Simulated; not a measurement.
NbIr: single-point calculation

System: NbIr (P4/mmm, 8 atoms in the cell).
Method: DFT, PBE, all-electron LAPW, scalar-relativistic, no spin polarisation.

The structure derives from an entry of the Crystallography Open Database. It belongs to a series of runs on one base structure; here: ground state by LAPW. Figures and captions count atoms from 1; the log counts them from 0 in places.

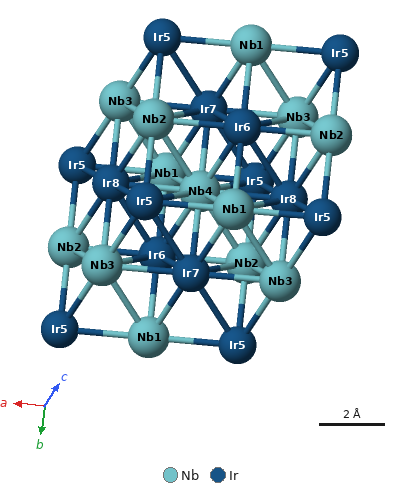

Fig. 1: The input geometry (ball-and-stick view of the cell of the calculation, seen at an oblique angle; atoms are numbered from 1 in the order of the input). Near neighbours in the crystal (not all of them lie inside the picture): Nb has 8 Ir at 2.79 Å and 4 Nb at 2.85 Å; Ir has 4 Ir at 2.85 Å and 8 Nb at 2.79 Å.

## Input file
```yaml
crystal:
  lattice:
    - [-2.850347435, 2.850347435, 3.861]
    - [2.850347435, -2.850347435, 3.861]
    - [2.850347435, 2.850347435, -3.861]
  atoms:
    - { symbol: Nb, position: [0.5, 0.0, 0.0] }
    - { symbol: Nb, position: [0.0, 0.5, 0.0] }
    - { symbol: Nb, position: [0.0, 0.0, 0.5] }
    - { symbol: Nb, position: [0.5, 0.5, 0.5] }
    - { symbol: Ir, position: [0.0, 0.0, 0.0] }
    - { symbol: Ir, position: [0.5, 0.5, 0.0] }
    - { symbol: Ir, position: [0.5, 0.0, 0.5] }
    - { symbol: Ir, position: [0.0, 0.5, 0.5] }
kpoints:
  mp_grid: { grid: [6, 6, 6] }
scf:
  occupations: { method: fermi_dirac, width: 0.0816 }
hamiltonian:
  xc: pbe
  pseudopotentials: { kind: all_electron, lapw: { basis_error: 0.001 } }
output:
  forces: true
  stress: true
  eigenvalues: true
```

Run as:
```bash
dft run input.yaml --threads 2 --pin off --max-ram 5120MiB --backend cpu --events-out ev --progress --plain --runs-dir out
```

## What the program printed
```
LAPW: plane waves up to 8.122 Å⁻¹, error target 1.0e-3 eV per atom; small_component_spin mean_spin; Nb in spheres of 1.366 Å, 29 of its electrons in bands, Dirac shells []; Ir in spheres of 1.425 Å, 41 of its electrons in bands, Dirac shells [] (how accurate: hamiltonian.pseudopotentials.lapw.basis_error, Limitations)
Engine: dft, aarch64-unknown-linux-gnu
Pseudopotentials: kind: all_electron
Pseudopotential: Nb, LAPW, valence charge 29, lapw/all_electron/scalar/gaussian/Nb, Koelling and Harmon's equation, gaussian nucleus
Pseudopotential: Ir, LAPW, valence charge 41, lapw/all_electron/scalar/gaussian/Ir, Koelling and Harmon's equation, gaussian nucleus
Functional definition: PBE
  parameter kappa = 0.804
  parameter beta = 0.06672455060314922
  exchange = pbe_x(kappa = kappa, mu = beta*pi^2/3)
  correlation = pbe_c(beta = beta)
Crystal: 8 atoms, lattice volume = 125.474 Å³
Basis set: ecut = 251.35513665500048 eV, 1153 PW (Γ), exchange–correlation at level 2
Bands: 168, of which v1, the nominal top of the filled ones, is band 140 counted from 1 (139 counted from 0)
Symmetry: 64 space group operations
Space group: P4/mmm (ITA 123), of the structure as read, at distance tolerance 5.0e-5 Å
k-points: 30 of 216
Non-local potential: Nb, projectors of the file, none
Non-local potential: Ir, projectors of the file, none
Initial density: superposition of atomic densities (chi_scale 0.1, normalization cell, long waves kept (reshape's long-wave potential 0.00 eV rms))
Initial wavefunctions: plane waves of lowest kinetic energy (no species holds an atomic orbital)
Functional: x = pbe(κ = 0.804, μ = 0.2195149727645171), c = pbe(β = 0.06672455060314922)
iter 1 solved again at ethr=4.69e-3 eV; its pass at ethr=1.00e-1 eV (dr2=1.31e1 eV) is discarded
SCF iter   1: F=—  HF=-2355896.277737 eV  |F-HF|=—  |Δ(HF+E_count)|=         —  Δρ=7.34e-2  dr2=1.31e1  ethr=4.69e-3  ⟨swp⟩=2.0  Hψ=30603  notcnv=0
preconditioner: auto → Kerker (q_TF=auto, 3.119 Å⁻¹)  [metal: Δε(μ)=0.023 eV  Ē_g=9.536 eV  σ=0.082 eV  W_gap=0.07  n_scr=62 (ndim 8)  ℏωp=24.8 eV  f_vac=0.000  D(μ)=5.34/eV (n_scr^D=58)]
iter 2 solved again at ethr=3.38e-4 eV; its pass at ethr=4.69e-3 eV (dr2=9.45e-1 eV) is discarded
SCF iter   2: F=—  HF=-2355892.025132 eV  |F-HF|=—  |Δ(HF+E_count)|=    4.25e0  Δρ=2.48e-2  dr2=9.46e-1  ethr=3.38e-4  ⟨swp⟩=2.0  Hψ=24122  notcnv=0
SCF iter   3: F=—  HF=-2355891.580769 eV  |F-HF|=—  |Δ(HF+E_count)|=   4.44e-1  Δρ=3.16e-2  dr2=2.59e0  ethr=3.38e-4  ⟨swp⟩=2.0  Hψ=15127  notcnv=0
SCF iter   4: F=—  HF=-2355891.162367 eV  |F-HF|=—  |Δ(HF+E_count)|=   4.18e-1  Δρ=1.69e-2  dr2=6.92e-1  ethr=3.38e-4  ⟨swp⟩=2.0  Hψ=13442  notcnv=0
SCF iter   5: F=—  HF=-2355891.086380 eV  |F-HF|=—  |Δ(HF+E_count)|=         —  Δρ=5.12e-3  dr2=6.01e-2  ethr=2.47e-4  ⟨swp⟩=2.0  Hψ=13462  notcnv=0
the basis was enlarged: its passes take 2.7 MiB over the memory plan, 2 of 2 planned eigensolver slots
SCF iter   6: F=—  HF=-2355891.079921 eV  |F-HF|=—  |Δ(HF+E_count)|=   6.46e-3  Δρ=1.87e-3  dr2=7.98e-3  ethr=2.15e-5  ⟨swp⟩=2.0  Hψ=14991  notcnv=0
SCF iter   7: F=—  HF=-2355891.079967 eV  |F-HF|=—  |Δ(HF+E_count)|=   4.66e-5  Δρ=1.07e-3  dr2=3.25e-3  ethr=2.85e-6  ⟨swp⟩=2.0  Hψ=14991  notcnv=0
SCF iter   8: F=—  HF=-2355891.079439 eV  |F-HF|=—  |Δ(HF+E_count)|=   5.29e-4  Δρ=3.53e-4  dr2=2.50e-4  ethr=1.16e-6  ⟨swp⟩=2.0  Hψ=14991  notcnv=0
SCF iter   9: F=—  HF=-2355891.079424 eV  |F-HF|=—  |Δ(HF+E_count)|=   1.46e-5  Δρ=7.92e-5  dr2=1.74e-5  ethr=8.93e-8  ⟨swp⟩=2.0  Hψ=14991  notcnv=0
SCF iter  10: F=—  HF=-2355891.079423 eV  |F-HF|=—  |Δ(HF+E_count)|=   1.43e-6  Δρ=3.62e-5  dr2=2.36e-6  ethr=6.21e-9  ⟨swp⟩=2.0  Hψ=14991  notcnv=0
SCF iter  11: F=—  HF=-2355891.079422 eV  |F-HF|=—  |Δ(HF+E_count)|=   6.28e-7  Δρ=9.84e-6  dr2=1.71e-7  ethr=8.42e-10  ⟨swp⟩=2.0  Hψ=14991  notcnv=0
SCF iter  12: F=-2355891.079422 eV  HF=-2355891.079422 eV  |F-HF|=3.40e-8  |Δ(HF+E_count)|=   4.61e-8  Δρ=3.11e-6  dr2=2.50e-8  ethr=6.10e-11  ⟨swp⟩=2.0  Hψ=14991  notcnv=0
SCF 1 converged in 12 iterations: F = -2355891.079422 eV  dr2 = 2.50e-8
```

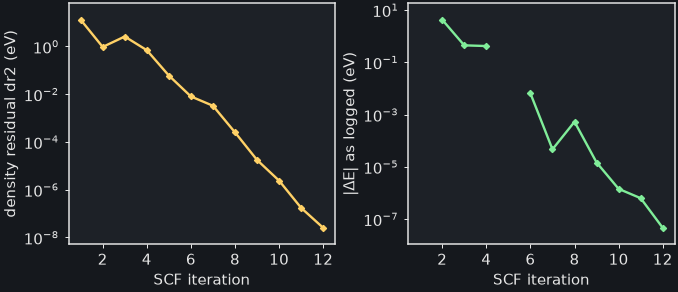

Fig. 2: Convergence of the self-consistent field: density residual dr2 and size of the energy change against the SCF iteration. The residual comes down, with one marked jump up, by a factor of about 2.5, at step 3.

```
SCF converged after 12 iterations
Free energy (F): -2355891.079422 eV
Harris-Foulkes:  -2355891.079422 eV  (|F-HF|=3.40e-8)
Internal energy: -2355890.934389 eV  (E = F + TS)
E sigma→0 (E₀):  -2355891.006906 eV
Entropy (-TS):   -0.145033 eV (-18.129 meV/atom)
Fermi energy:    25.868552 eV
--- Per-component energies (eV) ---
  E_band       = -26505.356148
  E_kinetic    = 2625486.465214
  E_xc         = -50864.979846
  E_electrostatic = -4930512.419758  (all electrons and nuclei)
  E_smearing   = -0.145033  (= −TS)
  E_closure    = 0.000000  (closes the sum)
  E_atoms      = -2355809.165334  (free atoms, spherical and without spin; not in F)
  Σ components = -2355891.079422   (vs F -2355891.079422, Δ=0.00e0)
  Basis errors (estimates in eV, not in F): energy 2.0e-4 per atom: plane waves 1.6e-4 (8.1e-5 summed), levels above the bands 7.8e-67, relativity 6.8e-8, radial functions 3.9e-5, core shells 4.6e-7; eigenvalues (radial functions only) 1.8e-6; not estimated: angular momenta, meshes, grids; target (lapw.basis_error) 1.0e-3; muffin-tin radii Nb 1.366 Å, Ir 1.425 Å
--- Forces (eV/Å), atoms counted from 1 ---
  atom   1  Nb    -0.00000000     0.00000000    -0.00000000
  atom   2  Nb     0.00000000     0.00000000     0.00000000
  atom   3  Nb    -0.00000000     0.00000000    -0.00000000
  atom   4  Nb    -0.00000000     0.00000000     0.00000000
  atom   5  Ir     0.00000000     0.00000000     0.00000000
  atom   6  Ir     0.00000000     0.00000000     0.00000000
  atom   7  Ir     0.00000000     0.00000000     0.00000000
  atom   8  Ir     0.00000000    -0.00000000     0.00000000
  max |Σ_I F_I| component: 4.55e-30 eV/Å
--- Stress (GPa, compression-positive) ---
        6.003594      -0.000000      -0.000000
       -0.000000       6.003594      -0.000000
       -0.000000      -0.000000       7.500616
  P = ⅓ Tr σ = 6.5026 GPa (65.026 kbar)
--- Band table (eV; the first three rows and the last of 30) ---
  k-point 0: bands = ["-317.2269", "-317.2269", "-317.2269", "-317.2269", "-317.2068", "-317.2068", "-317.2068", "-317.2068", "-317.2068", "-317.2068", "-317.2068", "-317.2068", "-258.8658", "-258.8658", "-258.8658", "-258.8658", "-258.8575", "-258.8575", "-258.8575", "-258.8575", "-258.8348", "-258.8348", "-258.8348", "-258.8348", "-258.8348", "-258.8348", "-258.8348", "-258.8348", "-258.7904", "-258.7904", "-258.7904", "-258.7904", "-166.8126", "-166.8126", "-166.8126", "-166.8126", "-166.7993", "-166.7993", "-166.7993", "-166.7993",
      "-166.7993", "-166.7993", "-166.7993", "-166.7993", "-166.7985", "-166.7985", "-166.7985", "-166.7985", "-166.7779", "-166.7779", "-166.7779", "-166.7779", "-66.1358", "-66.1246", "-66.1246", "-66.1136", "-30.5304", "-30.5304", "-30.5303", "-30.5303", "-30.5300", "-30.5295", "-30.5295", "-30.5288", "-30.5275", "-30.5275", "-30.5273", "-30.5273", "-30.5204", "-30.5194", "-30.5194", "-30.5184", "-30.4871", "-30.4871", "-30.4864", "-30.4864", "-30.4858", "-30.4858", "-30.4850", "-30.4850",
      "-30.4733", "-30.4730", "-30.4730", "-30.4727", "-28.9926", "-28.8793", "-28.8793", "-28.7732", "-23.1487", "-23.1487", "-23.1201", "-23.1201", "-23.0415", "-23.0220", "-23.0220", "-22.9861", "-22.8915", "-22.8915", "-22.8689", "-22.8689", "-5.5015", "-5.5015", "-5.3804", "-5.3804", "-5.0982", "-5.0347", "-5.0347", "-4.8969", "-4.5545", "-4.5545", "-4.4667", "-4.4667", "17.3705", "19.4894", "19.4894", "19.8265", "19.9035", "19.9523", "20.3591", "20.3750",
      "20.3750", "20.5369", "20.5369", "23.2148", "23.2148", "23.2694", "23.2694", "23.5002", "23.5002", "23.5981", "23.5981", "24.9003", "25.4056", "25.4056", "25.5676", "26.3568", "26.3568", "27.1283", "27.1283", "27.2699", "27.3685", "27.5101", "27.5101", "27.9351", "28.7443", "28.7443", "29.4273", "29.4273", "29.6927", "30.1242", "30.1580", "30.1580", "30.2188", "30.2188", "30.2951", "30.3403", "30.3403", "30.3465", "30.3465", "31.7875",
      "34.6206", "34.6206", "36.4112", "36.6667", "37.3486", "37.3486", "37.4549", "37.4549"]
  k-point 1: bands = ["-317.2269", "-317.2269", "-317.2269", "-317.2269", "-317.2068", "-317.2068", "-317.2068", "-317.2068", "-317.2068", "-317.2068", "-317.2068", "-317.2068", "-258.8658", "-258.8658", "-258.8658", "-258.8658", "-258.8575", "-258.8575", "-258.8575", "-258.8575", "-258.8348", "-258.8348", "-258.8348", "-258.8348", "-258.8348", "-258.8348", "-258.8348", "-258.8348", "-258.7904", "-258.7904", "-258.7904", "-258.7904", "-166.8126", "-166.8126", "-166.8126", "-166.8126", "-166.7993", "-166.7993", "-166.7993", "-166.7993",
      "-166.7993", "-166.7993", "-166.7993", "-166.7993", "-166.7985", "-166.7985", "-166.7985", "-166.7985", "-166.7779", "-166.7779", "-166.7779", "-166.7779", "-66.1343", "-66.1246", "-66.1246", "-66.1151", "-30.5302", "-30.5302", "-30.5302", "-30.5301", "-30.5299", "-30.5295", "-30.5295", "-30.5289", "-30.5277", "-30.5277", "-30.5275", "-30.5275", "-30.5203", "-30.5194", "-30.5194", "-30.5186", "-30.4870", "-30.4870", "-30.4863", "-30.4863", "-30.4858", "-30.4858", "-30.4851", "-30.4851",
      "-30.4733", "-30.4730", "-30.4730", "-30.4727", "-28.9785", "-28.8803", "-28.8803", "-28.7886", "-23.1297", "-23.1297", "-23.1050", "-23.1042", "-23.0375", "-23.0204", "-23.0204", "-22.9895", "-22.9070", "-22.9063", "-22.8873", "-22.8873", "-5.4355", "-5.4355", "-5.3387", "-5.3284", "-5.0881", "-5.0405", "-5.0405", "-4.9140", "-4.6250", "-4.6135", "-4.5395", "-4.5395", "17.7500", "19.7590", "19.7590", "20.0362", "20.1648", "20.2247", "20.6194", "20.6194",
      "20.6209", "20.6977", "20.8285", "23.0713", "23.0713", "23.3289", "23.4235", "23.4235", "23.4324", "23.4324", "23.7603", "25.1286", "25.1990", "25.1990", "25.3066", "25.4467", "25.4467", "25.9345", "26.2621", "26.2621", "26.8687", "27.3574", "27.7306", "27.8977", "27.8977", "28.2958", "29.1733", "29.3759", "29.6128", "29.6201", "29.6201", "29.7175", "30.1549", "30.2911", "30.5144", "30.5144", "30.5335", "30.5335", "32.0762", "32.4612",
      "34.8668", "34.8668", "36.7259", "36.8635", "37.2380", "37.2692", "37.4280", "37.4280"]
  k-point 2: bands = ["-317.2269", "-317.2269", "-317.2269", "-317.2269", "-317.2068", "-317.2068", "-317.2068", "-317.2068", "-317.2068", "-317.2068", "-317.2068", "-317.2068", "-258.8658", "-258.8658", "-258.8658", "-258.8658", "-258.8575", "-258.8575", "-258.8575", "-258.8575", "-258.8348", "-258.8348", "-258.8348", "-258.8348", "-258.8348", "-258.8348", "-258.8348", "-258.8348", "-258.7904", "-258.7904", "-258.7904", "-258.7904", "-166.8126", "-166.8126", "-166.8126", "-166.8126", "-166.7993", "-166.7993", "-166.7993", "-166.7993",
      "-166.7993", "-166.7993", "-166.7993", "-166.7993", "-166.7985", "-166.7985", "-166.7985", "-166.7985", "-166.7779", "-166.7779", "-166.7779", "-166.7779", "-66.1302", "-66.1246", "-66.1246", "-66.1191", "-30.5297", "-30.5297", "-30.5296", "-30.5296", "-30.5296", "-30.5295", "-30.5295", "-30.5291", "-30.5283", "-30.5282", "-30.5281", "-30.5281", "-30.5199", "-30.5194", "-30.5194", "-30.5189", "-30.4866", "-30.4866", "-30.4862", "-30.4862", "-30.4859", "-30.4859", "-30.4855", "-30.4855",
      "-30.4731", "-30.4731", "-30.4731", "-30.4728", "-28.9396", "-28.8822", "-28.8822", "-28.8300", "-23.0779", "-23.0779", "-23.0635", "-23.0613", "-23.0269", "-23.0171", "-23.0171", "-22.9992", "-22.9492", "-22.9472", "-22.9379", "-22.9379", "-5.2528", "-5.2528", "-5.2157", "-5.1841", "-5.0583", "-5.0520", "-5.0520", "-4.9579", "-4.8054", "-4.7718", "-4.7357", "-4.7357", "18.7873", "20.3736", "20.5233", "20.5233", "20.8692", "20.8806", "21.1606", "21.2919",
      "21.2919", "21.3833", "21.6669", "22.6578", "22.7843", "22.7843", "23.1866", "23.1866", "23.4876", "23.4876", "23.8861", "23.9022", "23.9022", "24.1463", "24.5498", "24.6069", "24.6069", "24.8188", "25.8024", "26.1953", "26.2745", "26.2745", "27.4322", "27.5224", "27.5224", "27.6149", "27.8678", "28.1995", "28.2848", "28.5283", "28.5283", "28.7891", "30.1511", "30.2089", "31.2183", "31.2183", "31.3366", "31.3366", "33.7092", "34.7551",
      "35.8954", "35.8954", "36.4137", "36.4857", "36.7232", "37.5704", "38.4339", "38.4339"]
  k-point 29: bands = ["-317.2269", "-317.2269", "-317.2269", "-317.2269", "-317.2068", "-317.2068", "-317.2068", "-317.2068", "-317.2068", "-317.2068", "-317.2068", "-317.2068", "-258.8658", "-258.8658", "-258.8658", "-258.8658", "-258.8575", "-258.8575", "-258.8575", "-258.8575", "-258.8348", "-258.8348", "-258.8348", "-258.8348", "-258.8348", "-258.8348", "-258.8348", "-258.8348", "-258.7904", "-258.7904", "-258.7904", "-258.7904", "-166.8126", "-166.8126", "-166.8126", "-166.8126", "-166.7993", "-166.7993", "-166.7993", "-166.7993",
      "-166.7993", "-166.7993", "-166.7993", "-166.7993", "-166.7985", "-166.7985", "-166.7985", "-166.7985", "-166.7779", "-166.7779", "-166.7779", "-166.7779", "-66.1357", "-66.1246", "-66.1246", "-66.1135", "-30.5307", "-30.5307", "-30.5303", "-30.5303", "-30.5301", "-30.5294", "-30.5294", "-30.5289", "-30.5275", "-30.5275", "-30.5274", "-30.5274", "-30.5204", "-30.5194", "-30.5194", "-30.5184", "-30.4872", "-30.4872", "-30.4864", "-30.4864", "-30.4857", "-30.4857", "-30.4850", "-30.4850",
      "-30.4738", "-30.4730", "-30.4730", "-30.4727", "-29.0006", "-28.8866", "-28.8866", "-28.7702", "-23.1353", "-23.1353", "-23.1179", "-23.1179", "-23.0256", "-23.0117", "-23.0117", "-22.9931", "-22.8905", "-22.8905", "-22.8694", "-22.8694", "-5.5465", "-5.5465", "-5.4021", "-5.4021", "-5.2038", "-5.0245", "-5.0245", "-4.9563", "-4.5626", "-4.5626", "-4.4721", "-4.4721", "19.4561", "20.9296", "20.9296", "21.1960", "21.2085", "21.3106", "22.2308", "22.3937",
      "22.3937", "22.4078", "22.4078", "22.4121", "22.4121", "22.6044", "22.6044", "23.3523", "23.7103", "23.7103", "23.8833", "24.0233", "24.0233", "24.0611", "24.0611", "24.2823", "24.2823", "24.5262", "24.5262", "24.5606", "24.8350", "24.8350", "25.8009", "26.8121", "27.0203", "27.0203", "27.2776", "27.6323", "27.6323", "28.3546", "28.5199", "28.5199", "28.6295", "28.6295", "29.8184", "31.8015", "32.5640", "32.8759", "32.8759", "36.1524",
      "36.1524", "36.7215", "36.7215", "37.9127", "37.9127", "39.0169", "39.1566", "40.5367"]
```

## Key numbers

| quantity | value |
| --- | --- |
| outcome | converged |
| space group (tolerance 0.01 Å) | P4/mmm (123) |
| electrons in bands (core shells apart) | 280 |
| free energy | −2355891.0794 eV |
| Fermi energy | 25.869 eV |
| pressure | 6.50 GPa |
| largest force (length of the vector) | under 0.001 eV/Å |
| hardware | 2 threads of Arm Neoverse V2, 240 GiB of memory available, shared host |
| wall time | 2.7 min (CPU time 5.5 min) |
| peak memory | 1.6 GiB |

## Remarks

Spin–orbit coupling is left out, which matters for Ir. The cell is under a pressure of 6.5 GPa at this level, so it is not at its equilibrium volume.
